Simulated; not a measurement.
**Se (P3_121): frozen displacement of one atom, by script**

Wanted for Se (P3_121): a frozen displacement of one atom.

Computed with the Python package of the program. Level of theory: DFT PBE, plane waves, PAW.

## Step 1: The system

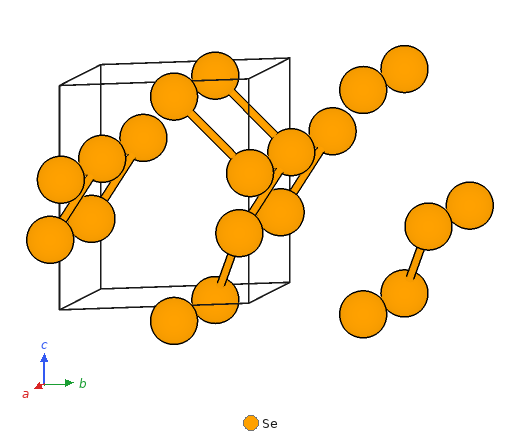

The starting structure, viewed slightly off an axis; selenium orange. 2×2×1 cells are drawn. Atoms on cell faces are repeated.

The script holds or builds the structure itself.

## Step 2: The code

The input, se_push.py:

```python
# -*- coding: utf-8 -*-
"""Frozen displacement of one atom in Se."""

import warnings

import dft as az
import numpy as np
from pymatgen.core import Lattice, Structure
from pymatgen.io.ase import AseAtomsAdaptor

warnings.simplefilter("ignore", az.DeckWarning)

pmg_structure = Structure(
    Lattice([(4.3662, 0.0, 0.0), (-2.1831, 3.78124, 0.0), (0.0, 0.0, 4.9536)]),
    ["Se", "Se", "Se"],
    [
        (0.2254, 0.0, 1 / 3),
        (0.0, 0.2254, 2 / 3),
        (0.7746, 0.7746, 0.0),
    ],
)
system = az.Crystal.from_ase(AseAtomsAdaptor.get_atoms(pmg_structure))

inverse = np.linalg.inv(np.array(system.lattice.vectors))
home = np.array(system.sites[2].position)
values = np.linspace(-0.1, 0.1, 5)
energies, pulls = [], []
for shift in values:
    moved = system.move(2, to=home + shift * inverse[2])
    calc = (
        moved.calculation()
        .occupations("Fixed")
        .kpoints(6, 6, 4)
        .functional(az.Functional.PBE)
        .pseudopotentials("paw")
        .forces()
    )
    report = calc.run().report
    energies.append(report["free_energy_ev"])
    pulls.append(report["forces_ev_ang"][2][2])

# the force is minus the slope of the free energy
print("shift (A)   dE (eV)   force along z (eV/A)")
for shift, e, f in zip(values, energies, pulls):
    print(f"{shift:8.3f} {e - energies[2]:10.5f} {f:12.4f}")
print(f"stiffness from energies {2 * np.polyfit(values, energies, 2)[0]:.3f}, from forces {-np.polyfit(values, pulls, 1)[0]:.3f} eV/A^2")
```

## Step 3: What the engine is handed

The engine receives this input (first run):

```yaml
crystal:
  lattice:
    - [4.3662, 0.0, 0.0]
    - [-2.1831, 3.78124, 0.0]
    - [0.0, 0.0, 4.9536]
  atoms:
    - { symbol: Se, position: [0.2254, 0.0, 0.3333333333333333] }
    - { symbol: Se, position: [1.5222710889328843e-19, 0.2254, 0.6666666666666666] }
    - { symbol: Se, position: [0.7746, 0.7746, -0.020187338501291993] }
kpoints:
  mp_grid:
    grid: [6, 6, 4]
hamiltonian:
  xc: pbe
  pseudopotentials:
    kind: paw
scf:
  occupations:
    method: fixed
output:
  forces: true
```

## Step 4: Running it

The run is started by

```sh
python se_push.py
```

What it wrote:

```text
shift (A)   dE (eV)   force along z (eV/A)
  -0.100    0.04640       0.9293
  -0.050    0.01159       0.4637
   0.000    0.00000      -0.0000
   0.050    0.01159      -0.4637
   0.100    0.04640      -0.9293
stiffness from energies 9.281, from forces 9.289 eV/A^2
```

Run time: 61 s. Hardware: 1 thread of Arm Neoverse V1, shared host; peak memory 0.5 GiB.

## Step 5: Inputs of later runs

The engine's inputs for some of the other runs:

Run 2, against run 1:

```diff
@@ -9 +9 @@
-    - { symbol: Se, position: [0.7746, 0.7746, -0.020187338501291993] }
+    - { symbol: Se, position: [0.7746, 0.7746, -0.010093669250645997] }
```

Run 3, against run 1:

```diff
@@ -9 +9 @@
-    - { symbol: Se, position: [0.7746, 0.7746, -0.020187338501291993] }
+    - { symbol: Se, position: [0.7746, 0.7746, 0.0] }
```

Run 4, against run 1:

```diff
@@ -9 +9 @@
-    - { symbol: Se, position: [0.7746, 0.7746, -0.020187338501291993] }
+    - { symbol: Se, position: [0.7746, 0.7746, 0.010093669250645998] }
```

## Step 6: The runs side by side

The 5 runs, in the order started:

| run | shift of atom 3 from run 1 (Å) | energy from run 3 (meV/atom) | gap on the mesh (eV) | SCF cycles | CPU time (s) |
| --- | --- | --- | --- | --- | --- |
| 1 | 0.000 | 15.47 | 0.79 | 6 | 14 |
| 2 | 0.050 | 3.86 | 0.95 | 6 | 14 |
| 3 | 0.100 | 0.00 | 1.02 | 6 | 4.4 |
| 4 | 0.150 | 3.86 | 0.95 | 6 | 14 |
| 5 | 0.200 | 15.47 | 0.79 | 6 | 14 |

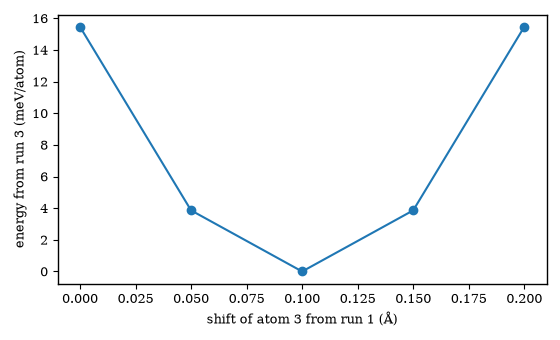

Energy against shift of atom 3 from run 1; lines join the points.

## Step 7: What came out

| quantity | value |
| --- | --- |
| runs compared | 5 |
| range of energy | 15.47 meV/atom |
| lowest point, shift of atom 3 from run 1 (Å) | 0.100 |

What this shows: The curvature of the energy gives 9.281 eV/Å² and the slope of the force 9.289 eV/Å², a positive curvature. All periodic images of the atom move with it, so the curvature is one diagonal element of the zone-centre force constants and no normal mode; a positive value doesn't exclude soft modes in which several atoms move.
